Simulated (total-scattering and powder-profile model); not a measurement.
# Thermal motion in the pair distribution function of Rb₂AgI₃

Rb₂AgI₃, orthorhombic, space group Pnma (No. 62); a = 10.258 Å, b = 4.886 Å and c = 20.063 Å. G(r) was computed for X-rays from the same positions with three strengths of thermal motion, and cut at Q = 25 Å⁻¹.

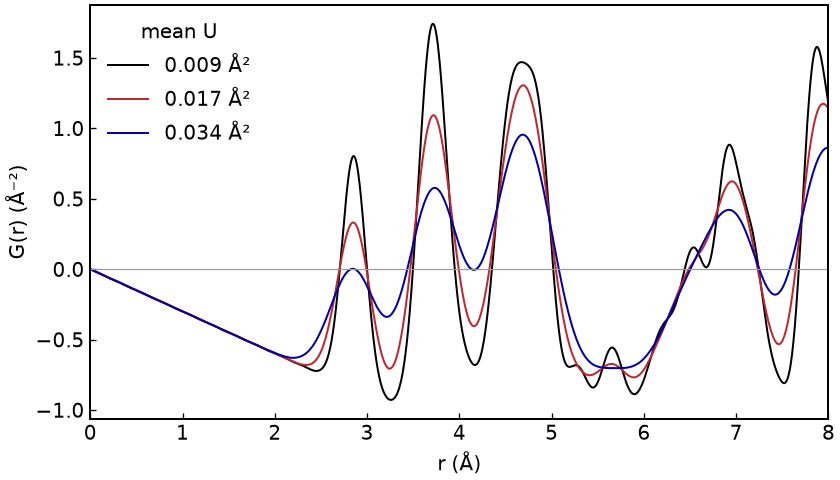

The highest peak shown, at 3.71 Å, sinks from 1.7 to 0.6 Å⁻² as the mean square displacement of the atoms (along one direction) goes from 0.009 to 0.034 Å². A pair's distance spreads by the displacements of both atoms, so its peak has the variance Uᵢ + Uⱼ; the number of pairs, and with it the area, stays. In this model the atoms move independently. Real neighbours move partly together, which keeps the first peaks sharper.
